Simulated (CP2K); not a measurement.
# A series of single points on VSe₂

System: VSe₂ (3 atoms in the cell).
Method: Kohn-Sham DFT of a periodic cell, PBEsol, GTH-PBE with UZH-TZVP basis, spin-polarised (CP2K 2026.2).

The 6 runs differ only in the geometry, by an even scaling of the cell at fixed fractional positions. The structure derives from an entry of the Crystallography Open Database.

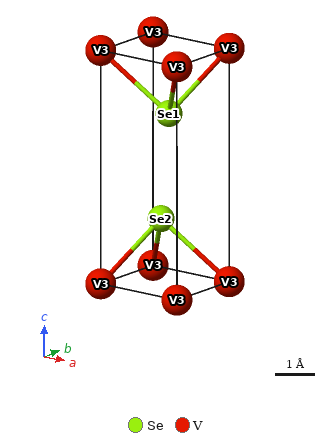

Figure 1. The structure of run 4 (ball-and-stick view of the cell of the calculation, seen slightly off an axis; atoms are numbered from 1 in the order of the input). An atom can appear more than once, as a periodic image.

## Input of run 4
```
&GLOBAL
  PROJECT vse2_eos
  RUN_TYPE ENERGY_FORCE
  PRINT_LEVEL LOW
&END GLOBAL
&FORCE_EVAL
  METHOD QS
  STRESS_TENSOR ANALYTICAL
  &DFT
    BASIS_SET_FILE_NAME BASIS_MOLOPT_UZH
    POTENTIAL_FILE_NAME POTENTIAL_UZH
    UKS T
    MULTIPLICITY 4
    WFN_RESTART_FILE_NAME previous-RESTART.kp
    &MGRID
      CUTOFF 450
      REL_CUTOFF 60
      NGRIDS 4
    &END MGRID
    &QS
      METHOD GPW
      EPS_DEFAULT 1.0E-10
    &END QS
    &KPOINTS
      SCHEME MONKHORST-PACK 9 9 5
      GAMMA_CENTERED T
      SYMMETRY T
      SYMMETRY_BACKEND SPGLIB
    &END KPOINTS
    &SCF
      SCF_GUESS RESTART
      EPS_SCF 1.0E-6
      MAX_SCF 150
      ADDED_MOS 15 18
      CHOLESKY OFF
      EPS_EIGVAL 1.0E-7
      &DIAGONALIZATION ON
        ALGORITHM STANDARD
      &END DIAGONALIZATION
      &MIXING ON
        METHOD PULAY_MIXING
        ALPHA 0.4
        BETA 1.5
        NBUFFER 6
      &END MIXING
      &SMEAR ON
        METHOD FERMI_DIRAC
        ELECTRONIC_TEMPERATURE 580.23
      &END SMEAR
    &END SCF
    &XC
      &XC_FUNCTIONAL
        &PBE
          PARAMETRIZATION PBESOL
        &END PBE
      &END XC_FUNCTIONAL
    &END XC
    &PRINT
      &KPOINTS ON
      &END KPOINTS
      &MULLIKEN ON
      &END MULLIKEN
      &MO ON
        ENERGIES T
        OCCUPATION_NUMBERS T
        &EACH
          QS_SCF 0
        &END EACH
        ADD_LAST NUMERIC
      &END MO
    &END PRINT
  &END DFT
  &SUBSYS
    &CELL
      ABC 3.3772191906 3.3772191906 6.1746237004
      ALPHA_BETA_GAMMA 90.0000000000 90.0000000000 120.0000000001
      PERIODIC XYZ
    &END CELL
    &COORD
      SCALED
      Se  0.6666666667 0.3333333333 0.7500000000
      Se  0.3333333333 0.6666666667 0.2500000000
      V   0.0000000000 0.0000000000 0.0000000000
    &END COORD
    &KIND Se
      BASIS_SET TZVP-MOLOPT-PBE-GTH-q6
      POTENTIAL GTH-PBE-q6
    &END KIND
    &KIND V
      BASIS_SET TZVP-MOLOPT-PBE-GTH-q13
      POTENTIAL GTH-PBE-q13
      MAGNETIZATION 2.0
    &END KIND
    &PRINT
      &ATOMIC_COORDINATES ON
      &END ATOMIC_COORDINATES
      &CELL ON
      &END CELL
    &END PRINT
  &END SUBSYS
  &PRINT
    &FORCES ON
    &END FORCES
    &STRESS_TENSOR ON
    &END STRESS_TENSOR
  &END PRINT
&END FORCE_EVAL
```

Command:
```bash
OMP_NUM_THREADS=1 cp2k.psmp -i vse2_eos.inp -o vse2_eos.out
```

Lattice vectors (Å) and fractional positions of run 4:
```
   3.377219    0.000000    0.000000
  -1.688610    2.924758    0.000000
   0.000000    0.000000    6.174624
Se  0.666667  0.333333  0.750000
Se  0.333333  0.666667  0.250000
V   0.000000  0.000000  0.000000
```

Run 5 has the same physical settings and fractional positions; its lattice vectors (Å) are:
```
   3.399150    0.000000    0.000000
  -1.699575    2.943750    0.000000
   0.000000    0.000000    6.214720
```

## Results, with one run withheld

```csv
run,volume per atom (Å³),"free energy per atom, from the lowest run given (meV)",pressure (GPa)
1,18.736,26.27,6.97
2,19.134,11.69,4.70
3,19.533,2.76,2.51
4,20.330,0.00,−1.27
5,20.729,?,?
6,21.127,14.20,−4.32
```

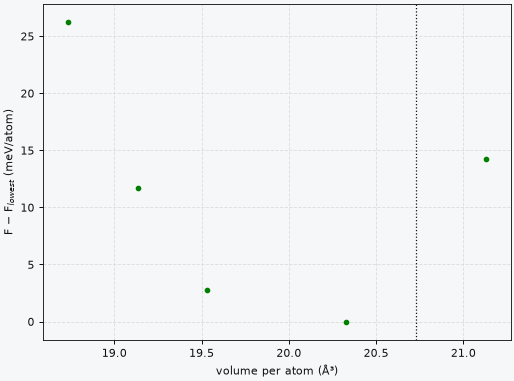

Figure 2. Free energy per atom of the runs given; the dotted line marks run 5.

Fit the runs given and predict run 5.

A cubic polynomial in V^(−2/3) (the Birch–Murnaghan form), fitted to the 5 runs given, misses them by at most 0.01 meV per atom. With x = V^(−2/3) − 0.13690 Å⁻², it reads F = 0.20302 + 1945 x + 7.0407e+05 x² + 16345 x³ (meV per atom). At run 5 it gives 5.19 meV per atom, and the run itself gives 5.21. The slope of the fit gives a pressure −dF/dV of −2.88 GPa there, and the run prints −2.88 GPa. The fit has its minimum at 20.045 Å³ per atom, where V d²F/dV² gives 91.9 GPa. Cell shape and fractional positions are held, so this is the stiffness under even scaling; the relaxed bulk modulus wasn't computed and can be far lower in a crystal of layers, chains or molecules like this one.

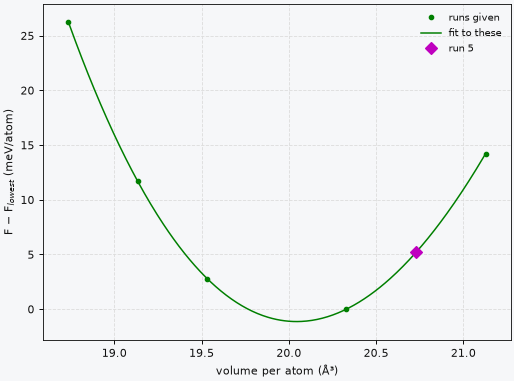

Figure 3. The fit and the withheld run.

## Some lines of the output (run 5)
```
[...]
 CELL_REF| Volume [angstrom^3]:                                        62.186024
                        Smear method:                                FERMI_DIRAC
  Step     Update method      Time    Convergence         Total energy    Change
  Fermi energy:                                                 0.23647596184436
  Total energy:                                               -90.08369547080099
  Total energy (extrapolated to T->0):                        -90.08353648351158
 MO| E(Fermi):            0.236476 a.u.          6.434838 eV
 MO| Band gap:            0.001239 a.u.          0.033701 eV
 MO| Band gap:            0.009606 a.u.          0.261406 eV
 MO| Band gap:            0.008463 a.u.          0.230298 eV
 MO| Band gap:            0.004731 a.u.          0.128744 eV
 MO| Band gap:            0.009911 a.u.          0.269703 eV
 MO| Band gap:            0.016825 a.u.          0.457834 eV
 MO| Band gap:            0.022366 a.u.          0.608612 eV
```

Run times: 6 timed runs behind this (PBEsol single point; inputs of 3 atoms) needed 60 s to 2.1 min of wall time each (median 78 s), on one thread of AMD EPYC 9R45 (Zen 5). The hosts were shared with other jobs.
